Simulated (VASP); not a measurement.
This input was run:

INCAR:
```
ENCUT = 520.000000
SIGMA = 0.020000
EDIFF = 1.00e-07
GGA = PE
PREC = Accurate
IBRION = -1
ISIF = 2
ISMEAR = -1
NBANDS = 28
NELM = 120
NSW = 0
LASPH = .TRUE.
LCHARG = .TRUE.
LELF = .TRUE.
LWAVE = .FALSE.
LREAL = .FALSE.
```

KPOINTS:
```
KPOINTS created by Atomic Simulation Environment
0
Gamma
12 12 4
0 0 0
```

POSCAR:
```
La O
 1.0000000000000000
     3.9744525600022542    0.0000000000000000    0.0000000000000000
    -1.9872262800011271    3.4419768830980479    0.0000000000000000
     0.0000000000000000    0.0000000000000000    6.0475991280999999
 La  O
   2   3
Cartesian
  1.9872262800011264  1.1473256276993491  4.5613151223803960
 -0.0000000000000001  2.2946512553986982  1.4862840057196036
  1.9872262800011264  1.1473256276993491  2.1305954881857421
 -0.0000000000000001  2.2946512553986982  3.9170036399142569
  0.0000000000000000  0.0000000000000000 -0.0000000000000000
```

Run as:
```bash
mpirun -np 1 vasp_std
```

System: La2O3, space group P-3m1, 5 atoms in the cell, epitaxial (xy) strain +1.0%.

Method: DFT, PBE, plane waves, PAW, 12×12×4 k mesh, 520 eV cutoff, Fermi-Dirac smearing of 0.02 eV (VASP).

What will the density of states look like?

There is a gap; over the k points computed it is 3.76 eV (indirect; the smallest direct gap is 3.98 eV). The upper group of valence states starts about 3.0 eV under the valence-band top, with a gap beneath it; it holds about 18 electrons a cell.

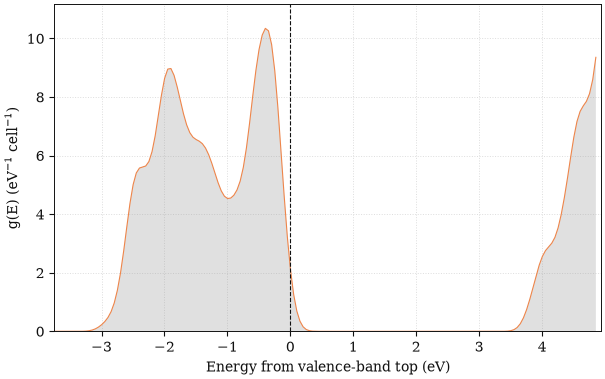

Density of states. Energies are counted from the top of the valence band. The curve is built from the levels of the k mesh with Gaussians 0.3 eV wide, which also blur the band edges.

Timing: the PBE single point behind this (5 atoms in its input) took 3.9 min (wall time) on one MPI rank of Intel Xeon Platinum 8488C. The host was shared with other jobs, which can slow a run.
